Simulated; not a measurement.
**YMn2: a series of runs**

Aim: follow a series of runs on YMn2 and read the state that each reaches.

Program: an electronic-structure code. Level of theory: DFT PBE, scalar-relativistic, plane waves, PAW. These are calculated values, not measurements.

## (1) The system as given

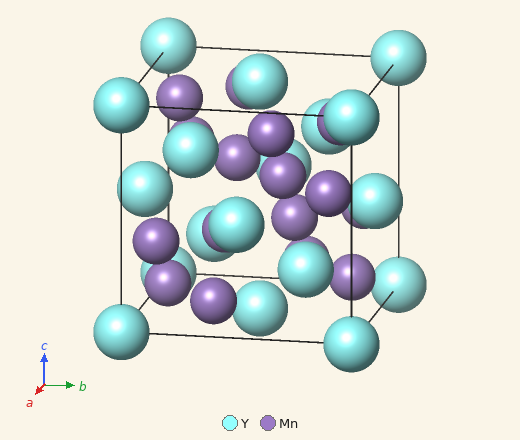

Start, viewed slightly off an axis; yttrium teal, manganese light purple. Atoms on the faces are drawn again on the opposite ones. The cell drawn here is the conventional one.

Structure file:

```cif
data_structure
_symmetry_space_group_name_H-M 'Fd-3m:1'
_symmetry_Int_Tables_number 227
_cell_length_a 7.6800
_cell_length_b 7.6800
_cell_length_c 7.6800
_cell_angle_alpha 90.000
_cell_angle_beta 90.000
_cell_angle_gamma 90.000
_cell_volume 452.98
loop_
_atom_site_label
_atom_site_type_symbol
_atom_site_symmetry_multiplicity
_atom_site_Wyckoff_symbol
_atom_site_fract_x
_atom_site_fract_y
_atom_site_fract_z
_atom_site_occupancy
Y1 Y 8 b 0.00000 0.00000 0.50000 1
Mn1 Mn 16 c 0.12500 0.12500 0.12500 1
```

## (2) Single point

File input.yaml:

```yaml
crystal:
  lattice:
    - [0.0, 3.84, 3.84]
    - [3.84, 0.0, 3.84]
    - [3.84, 3.84, 0.0]
  atoms:
    - { symbol: "Y", position: [0.0, 0.0, 0.0] }
    - { symbol: "Y", position: [0.25, 0.25, 0.25] }
    - { symbol: Mn, position: [0.625, 0.625, 0.625], spin: 3.5 }
    - { symbol: Mn, position: [0.125, 0.625, 0.625], spin: 3.5 }
    - { symbol: Mn, position: [0.625, 0.625, 0.125], spin: 3.5 }
    - { symbol: Mn, position: [0.625, 0.125, 0.625], spin: 3.5 }
basis:
  ecutwfc: 420
  ecutrho_ratio: 4
kpoints:
  mp_grid: { grid: [10, 10, 10] }
hamiltonian:
  xc: pbe
scf:
  occupations: { method: gaussian, width: 0.05 }
output:
  forces: true
  stress: true
  eigenvalues: true
  populations: true
magnetization:
  spin_polarized: true
```

Command:

```bash
$ dft run input.yaml --threads 4 --pin off --max-ram 10240MiB --backend cpu --events-out ev --progress --plain --runs-dir out
```

The log of the run:

```text
Warning: RAYON_NUM_THREADS=4 ignored (pool sized by the plan → 4); use --threads N
Engine: dft, aarch64-unknown-linux-gnu
Pseudopotentials: kind: paw
Pseudopotential: Y, paw, valence charge 11, recommended cutoff 420 eV (normal), Y.paw
Pseudopotential: Mn, paw, valence charge 15, recommended cutoff 420 eV (normal), Mn.paw
Functional definition: PBE
  parameter kappa = 0.804
  parameter beta = 0.06672455060314922
  exchange = pbe_x(kappa = kappa, mu = beta*pi^2/3)
  correlation = pbe_c(beta = beta)
Crystal: 6 atoms, lattice volume = 113.246 Å³
Basis set: ecut = 420 eV, 2229 PW (Γ), exchange–correlation on 80×80×80 points (8 copies of the dense FFT grid, shifted against one another)
Bands: 58, of which v1, the nominal top of the filled ones, is band 41 counted from 1 (40 counted from 0)
Symmetry: 48 space group operations
Space group: Fd-3m (ITA 227), of the structure as read, at distance tolerance 4.8e-5 Å
Magnetic group: BNS 227.128 (UNI 1630), of the structure as read, at distance tolerance 4.8e-5 Å
k-points: 47 of 1000
Non-local potential: Y, projectors of the file, l = 0: 3, l = 1: 2, l = 2: 2, l = 3: 1
Non-local potential: Mn, projectors of the file, l = 0: 3, l = 1: 2, l = 2: 3, l = 3: 1
PAW form: soft (Blöchl's): semilocal exchange-correlation on the pseudo side does not see the compensation charge
PAW one-centre angular grid: Y, 590 points (default); XC on 64 Gauss nodes
PAW one-centre angular grid: Mn, 590 points (default); XC on 64 Gauss nodes
Initial density: superposition of atomic densities (chi_scale 0.1, normalization cell)
Starting moments: Σ|m| = 14 μB on 4 of 6 sites
Initial wavefunctions: pseudopotential atomic-orbital guess
Functional: x = pbe(κ = 0.804, μ = 0.2195149727645171), c = pbe(β = 0.06672455060314922)
SCF iter   1: F=—  HF=-23291.687297 eV  |F-HF|=—  |Δ(HF+E_count)|=         —  Δρ=1.02e-1 (↑1.02e-1 ↓6.08e-2)  dr2=2.70e0  dr2_m=6.62e0  M=8.336 μB ∫|m|=9.082 μB  β_m=0.30  ethr=3.10e-3  ⟨swp⟩=5.7  Hψ=16591  notcnv=0  defer=12
Mixer restart at iter 1: flushing history
preconditioner: auto → Kerker (q_TF=auto, 2.585 Å⁻¹)  [metal: Δε(μ)=0.002 eV  Ē_g=9.417 eV  σ=0.050 eV  W_gap=0.02  n_scr=26 (ndim 8)  ℏωp=23.7 eV  f_vac=0.000  D(μ)=14.89/eV (n_scr^D=228)]
spin=Collinear: Kerker preconditioning applied to the charge; magnetization (m = ρ↑ − ρ↓) channel mixes plain (no charge-response kernel on spin).
SCF iter   2: F=—  HF=-23289.362747 eV  |F-HF|=—  |Δ(HF+E_count)|=    2.32e0  Δρ=1.84e-2 (↑1.84e-2 ↓1.21e-2)  dr2=1.56e0  dr2_m=8.58e-2  M=11.813 μB ∫|m|=12.766 μB  β_m=0.29  ethr=3.10e-3  ⟨swp⟩=2.5  Hψ=8564  notcnv=0  defer=552
SCF iter   3: F=—  HF=-23289.964327 eV  |F-HF|=—  |Δ(HF+E_count)|=   6.02e-1  Δρ=1.45e-2 (↑1.45e-2 ↓9.72e-3)  dr2=1.26e0  dr2_m=4.48e-2  M=11.742 μB ∫|m|=12.809 μB  β_m=0.64  ethr=1.91e-3  ⟨swp⟩=2.0  Hψ=6381  notcnv=0  defer=553
SCF iter   4: F=—  HF=-23290.895429 eV  |F-HF|=—  |Δ(HF+E_count)|=   9.31e-1  Δρ=6.27e-3 (↑6.27e-3 ↓4.06e-3)  dr2=1.05e-1  dr2_m=1.93e-2  M=11.557 μB ∫|m|=13.432 μB  β_m=0.78  ethr=1.54e-3  ⟨swp⟩=3.0  Hψ=8941  notcnv=0  defer=551
SCF iter   5: F=—  HF=-23290.915318 eV  |F-HF|=—  |Δ(HF+E_count)|=   1.99e-2  Δρ=7.38e-3 (↑1.91e-3 ↓7.38e-3)  dr2=4.07e-2  dr2_m=2.10e-2  M=11.503 μB ∫|m|=13.758 μB  β_m=0.89  ethr=1.28e-4  ⟨swp⟩=2.7  Hψ=8738  notcnv=0  defer=553
SCF iter   6: F=—  HF=-23290.956417 eV  |F-HF|=—  |Δ(HF+E_count)|=   4.11e-2  Δρ=1.11e-2 (↑1.11e-2 ↓4.39e-3)  dr2=4.84e-2  dr2_m=5.83e-2  M=11.695 μB ∫|m|=13.992 μB  β_m=0.88  ethr=4.97e-5  ⟨swp⟩=2.5  Hψ=10066  notcnv=0  defer=553
SCF iter   7: F=—  HF=-23290.944822 eV  |F-HF|=—  |Δ(HF+E_count)|=   1.16e-2  Δρ=5.49e-3 (↑5.49e-3 ↓4.05e-3)  dr2=2.55e-3  dr2_m=2.31e-2  M=11.626 μB ∫|m|=14.044 μB  β_m=0.94  ethr=4.97e-5  ⟨swp⟩=2.2  Hψ=8545  notcnv=0  defer=555
SCF iter   8: F=—  HF=-23290.944242 eV  |F-HF|=—  |Δ(HF+E_count)|=   5.80e-4  Δρ=3.96e-3 (↑3.96e-3 ↓2.43e-3)  dr2=2.74e-3  dr2_m=1.04e-2  M=11.628 μB ∫|m|=14.096 μB  β_m=0.97  ethr=3.11e-6  ⟨swp⟩=2.0  Hψ=7076  notcnv=0  defer=555
SCF iter   9: F=—  HF=-23290.943452 eV  |F-HF|=—  |Δ(HF+E_count)|=         —  Δρ=2.00e-3 (↑2.00e-3 ↓1.55e-3)  dr2=2.61e-4  dr2_m=3.23e-3  M=11.620 μB ∫|m|=14.120 μB  β_m=0.97  ethr=3.11e-6  ⟨swp⟩=1.9  Hψ=7331  notcnv=0  defer=555
[... 3 lines left out ...]
SCF iter  12: F=—  HF=-23290.943089 eV  |F-HF|=—  |Δ(HF+E_count)|=   2.20e-4  Δρ=4.12e-5 (↑4.06e-5 ↓4.12e-5)  dr2=1.38e-5  dr2_m=3.80e-7  M=11.629 μB ∫|m|=14.143 μB  β_m=0.87  ethr=3.18e-7  ⟨swp⟩=2.0  Hψ=9482  notcnv=0  defer=555
SCF iter  13: F=—  HF=-23290.943087 eV  |F-HF|=—  |Δ(HF+E_count)|=   1.20e-6  Δρ=2.62e-5 (↑2.00e-5 ↓2.62e-5)  dr2=2.29e-6  dr2_m=5.44e-8  M=11.630 μB ∫|m|=14.143 μB  β_m=0.94  ethr=1.69e-8  ⟨swp⟩=2.0  Hψ=6991  notcnv=0  defer=555
SCF iter  14: F=—  HF=-23290.943088 eV  |F-HF|=—  |Δ(HF+E_count)|=   8.03e-7  Δρ=1.35e-5 (↑1.35e-5 ↓7.99e-6)  dr2=5.05e-7  dr2_m=2.21e-8  M=11.630 μB ∫|m|=14.143 μB  β_m=0.97  ethr=2.79e-9  ⟨swp⟩=2.0  Hψ=6551  notcnv=0  defer=555
SCF iter  15: F=—  HF=-23290.943088 eV  |F-HF|=—  |Δ(HF+E_count)|=   2.34e-8  Δρ=1.70e-6 (↑1.33e-6 ↓1.70e-6)  dr2=4.81e-9  dr2_m=8.60e-10  M=11.630 μB ∫|m|=14.142 μB  β_m=0.98  ethr=6.16e-10  ⟨swp⟩=2.0  Hψ=6922  notcnv=0  defer=555
SCF iter  16: F=-23290.943088 eV  HF=-23290.943088 eV  |F-HF|=2.55e-11  |Δ(HF+E_count)|=   2.52e-9  Δρ=4.17e-7 (↑2.17e-7 ↓4.17e-7)  dr2=3.46e-10  dr2_m=2.23e-11  M=11.630 μB ∫|m|=14.142 μB  ethr=5.86e-12  ⟨swp⟩=8.2  Hψ=19705  notcnv=0
SCF 1 converged in 16 iterations: F = -23290.943088 eV  dr2 = 3.46e-10
Initial density: read from a saved state, or passed on in memory by an earlier SCF of this step, an earlier step, the calling program or the single point that the run made first
Starting moments: Σ|m| = 14 μB on 4 of 6 sites; this step starts from the density that it was given
Initial wavefunctions: those read from a saved state, or passed on in memory by an earlier step or the calling program
iter 1 solved again at ethr=1.00e-12 eV; its pass at ethr=1.22e-6 eV (dr2=3.45e-10 eV) is discarded
SCF iter   1: F=—  HF=-23290.943088 eV  |F-HF|=—  |Δ(HF+E_count)|=         —  Δρ=4.17e-7 (↑2.16e-7 ↓4.17e-7)  dr2=3.45e-10  dr2_m=2.25e-11  M=11.630 μB ∫|m|=14.142 μB  ethr=1.00e-12  ⟨swp⟩=1.0  Hψ=22422  notcnv=0
preconditioner: auto → Kerker (q_TF=auto, 2.585 Å⁻¹)  [metal: Δε(μ)=0.002 eV  Ē_g=9.615 eV  σ=0.050 eV  W_gap=0.03  n_scr=26 (ndim 8)  ℏωp=23.7 eV  f_vac=0.000  D(μ)=12.02/eV (n_scr^D=168)]
spin=Collinear: Kerker preconditioning applied to the charge; magnetization (m = ρ↑ − ρ↓) channel mixes plain (no charge-response kernel on spin).
SCF iter   2: F=—  HF=-23295.349176 eV  |F-HF|=—  |Δ(HF+E_count)|=    4.41e0  Δρ=1.43e-1 (↑1.43e-1 ↓5.52e-2)  dr2=4.58e1  dr2_m=2.28e0  M=7.813 μB ∫|m|=8.568 μB  ethr=1.22e-6  ⟨swp⟩=1.8  Hψ=29511  notcnv=0
SCF iter   3: F=—  HF=-23291.003574 eV  |F-HF|=—  |Δ(HF+E_count)|=    4.35e0  Δρ=3.29e-2 (↑3.29e-2 ↓8.79e-3)  dr2=2.21e0  dr2_m=1.84e-1  M=7.419 μB ∫|m|=8.842 μB  ethr=8.36e-6  ⟨swp⟩=2.0  Hψ=19450  notcnv=0
SCF iter   4: F=—  HF=-23290.874310 eV  |F-HF|=—  |Δ(HF+E_count)|=   1.29e-1  Δρ=1.75e-3 (↑1.75e-3 ↓8.57e-4)  dr2=1.16e-3  dr2_m=1.55e-3  M=8.509 μB ∫|m|=10.564 μB  ethr=1.90e-6  ⟨swp⟩=1.4  Hψ=17560  notcnv=0
an SCF towards the filling of the open d shells in which the orbitals that avoid the neighbouring atoms hold both spins ahead of the others, with the run's symmetry operations kept, reached no lower state that the run goes on to. This is no proof of a minimum
WARN: an SCF from antiferromagnetic starting moments (0.00, 0.00, 3.50, -3.50, -3.50, 3.50 Bohr magnetons, atom by atom) was not made, by what the run has read of turns of its moments that order reads lower: the deck asks for what bars it, or types moments that do (magnetization.spin_polarized, in the input reference, names some of the keys), or the run goes by scf.lower_state_search: light, the default, which as a rule tries one only behind a close that has lost an order of both signs, or on which an open d or half-filled 4f shell of a PAW file has lost a moment that was set nearer to Hund's than to what is left; or, under a Hubbard U, one that names an f shell that the input leaves bare beside given moments, or a larger moment for a shell of low spin that is given one. standard, with a start from the atoms, tries one behind each close (in a relaxation, ahead of its steps or at their end). To set out from that order, type those moments (crystal.atoms[].spin; where shells were raised to Hund's moment, beside crystal.symmetry.detect: false) under scf.lower_state_search: light. The bands of the close that named these starting moments, or of the one ahead of a search that led to it (under cold or Methfessel-Paxton smearing those of the Gaussian ahead of it) read a cost of -593.58 meV for the turn to them, carried on from a small turn (-593.58 by the pairs of d shells alone)
SCF converged after 16 iterations
Magnetization: 11.6296 μB (46.8148 up, 35.1852 down)
Absolute magnetization: 14.1424 μB (∫|ρ↑−ρ↓|, with the PAW one-centre terms)
Spin contamination: 0.9924 ħ² per cell (⟨S²⟩ above its minimum at these occupations)
Per-site moments (μB) at R_I (Å): [(-0.3789545228891194, 1.3133834169807383), (-0.3789545228891187, 1.3133834169807383), (3.1115541313079826, 1.1200571413994915), (3.1115541313079813, 1.1200571413994915), (3.11155413130798, 1.1200571413994915), (3.1115541313079826, 1.1200571413994915)]
Free energy (F): -23290.943088 eV
Harris-Foulkes:  -23290.943088 eV  (|F-HF|=2.55e-11)
Internal energy: -23290.928063 eV  (E = F + TS)
E sigma→0 (E₀):  -23290.935576 eV
Entropy (-TS):   -0.015025 eV (-2.504 meV/atom)
Fermi energy:    12.914044 eV
--- Per-component energies (eV) ---
  E_band       = -1199.526747
  E_kinetic    = 1823.015503
  E_local      = -10005.524451  (includes V_loc(G=0)·N_el)
  E_nonlocal   = 1082.907865
  E_hartree    = 4095.654973
  E_xc         = -798.102287
  E_vxc        = -975.667975  (∫ρ·V_xc dr)
  E_paw        = -10860.140745  (= ΣΔE_a)
  E_vpaw       = -1315.566610  (= ΣTr[D̂ρ^β])
  E_aug_tail   = -0.000028  (compensation charges beyond the density's cutoff)
  E_ewald      = -8628.738893
  E_smearing   = -0.015025  (= −TS)
  E_closure    = 0.000000  (closes the sum)
  Σ components = -23290.943088   (vs F -23290.943088, Δ=0.00e0)
--- Forces (eV/Å), atoms counted from 1 ---
  atom   1  Y     -0.00000000    -0.00000000    -0.00000000
  atom   2  Y      0.00000000    -0.00000000     0.00000000
  atom   3  Mn     0.00000000    -0.00000000    -0.00000000
  atom   4  Mn     0.00000000    -0.00000000     0.00000000
  atom   5  Mn     0.00000000    -0.00000000     0.00000000
  atom   6  Mn     0.00000000    -0.00000000    -0.00000000
  max |Σ_I F_I| component: 1.73e-18 eV/Å
--- Stress (GPa, compression-positive) ---
       -1.092503       0.000000      -0.000000
       -0.000000      -1.092503      -0.000000
        0.000000      -0.000000      -1.092503
  P = ⅓ Tr σ = -1.0925 GPa (-10.925 kbar)
--- Band table (eV; the first three rows and the last of 94) ---
  k-point 0 ↑: bands = ["-67.3893", "-67.3573", "-67.3573", "-67.3573", "-36.2033", "-36.1898", "-36.1898", "-36.1898", "-36.1766", "-36.1766", "-36.0913", "-36.0913", "-36.0913", "-35.9649", "-35.9649", "-35.9649", "-28.9056", "-28.7973", "-9.0482", "-9.0482", "-9.0482", "-8.7473", "-8.7473", "-8.7473", "6.4281", "9.2857", "9.5424", "9.5424", "9.5424", "10.2782", "10.2782", "10.3611", "10.3611", "10.3611", "11.8751", "11.8751", "11.8751", "11.9545", "11.9545", "11.9790", "11.9790", "11.9790", "12.5731", "12.5731", "12.8707", "12.8707", "12.8707", "12.9952", "12.9952", "12.9952", "13.5152", "14.9535", "14.9535", "14.9535", "18.2838", "18.2838", "19.2280", "19.7205"]
  k-point 1 ↑: bands = ["-67.3887", "-67.3579", "-67.3573", "-67.3573", "-36.1998", "-36.1885", "-36.1884", "-36.1884", "-36.1756", "-36.1756", "-36.0931", "-36.0931", "-36.0913", "-35.9700", "-35.9655", "-35.9655", "-28.9035", "-28.7993", "-9.0517", "-9.0517", "-9.0478", "-8.7490", "-8.7436", "-8.7436", "6.5212", "9.3176", "9.5605", "9.5607", "9.5607", "10.2935", "10.2935", "10.3174", "10.3780", "10.3780", "11.7874", "11.7874", "11.8714", "11.8934", "11.9020", "11.9020", "11.9479", "11.9479", "12.4832", "12.4832", "12.8194", "12.8531", "12.8531", "12.8707", "13.2582", "13.3062", "13.3062", "14.9249", "14.9249", "15.2773", "18.2226", "18.2226", "19.3829", "19.7551"]
  k-point 2 ↑: bands = ["-67.3870", "-67.3596", "-67.3573", "-67.3573", "-36.1949", "-36.1854", "-36.1854", "-36.1792", "-36.1716", "-36.1716", "-36.0987", "-36.0987", "-36.0913", "-35.9845", "-35.9671", "-35.9671", "-28.8978", "-28.8049", "-9.0605", "-9.0605", "-9.0480", "-8.7521", "-8.7344", "-8.7344", "6.7916", "9.3713", "9.6117", "9.6117", "9.6349", "10.1993", "10.3339", "10.3339", "10.4376", "10.4376", "11.5980", "11.5980", "11.6498", "11.6937", "11.6937", "11.8619", "11.9435", "11.9435", "12.1618", "12.2674", "12.2674", "12.8707", "13.1646", "13.2009", "13.2009", "13.6476", "13.6476", "14.8459", "14.8459", "15.7579", "18.0736", "18.0736", "19.0175", "19.6942"]
  k-point 46 ↓: bands = ["-64.0198", "-64.0198", "-64.0023", "-64.0023", "-32.8944", "-32.8944", "-32.8579", "-32.8579", "-32.8222", "-32.8222", "-32.8195", "-32.8195", "-32.7854", "-32.7854", "-32.7349", "-32.7349", "-29.0469", "-29.0469", "-9.3893", "-9.3893", "-9.1575", "-9.1575", "-8.9202", "-8.9202", "9.4672", "9.4672", "10.4672", "10.4672", "11.7729", "11.7729", "12.4038", "12.4038", "12.6249", "12.6249", "12.9300", "12.9300", "13.1023", "13.1023", "13.3893", "13.3893", "13.7698", "13.7698", "14.4203", "14.4203", "15.0792", "15.0792", "15.2371", "15.2371", "15.7313", "15.7313", "16.1387", "16.1387", "16.8215", "16.8215", "17.4425", "17.4425", "17.5737", "17.5737"]
--- Löwdin populations: 6 sites ---
  site symbol       q [e]    m [muB]
     0      Y     11.2339    -0.7615
     1      Y     11.2339    -0.7615
     2     Mn     14.6764     3.3085
     3     Mn     14.6764     3.3085
     4     Mn     14.6764     3.3085
     5     Mn     14.6764     3.3085
  spilling = 0.010079 (of n_electrons = 82.000000)
```

Caution: the run may have ended on a state that is not the lowest.

It took 2 min on 4 threads of Arm Neoverse N1, shared host; peak memory 1.8 GiB.

(Part 1 of 2 ends here.)
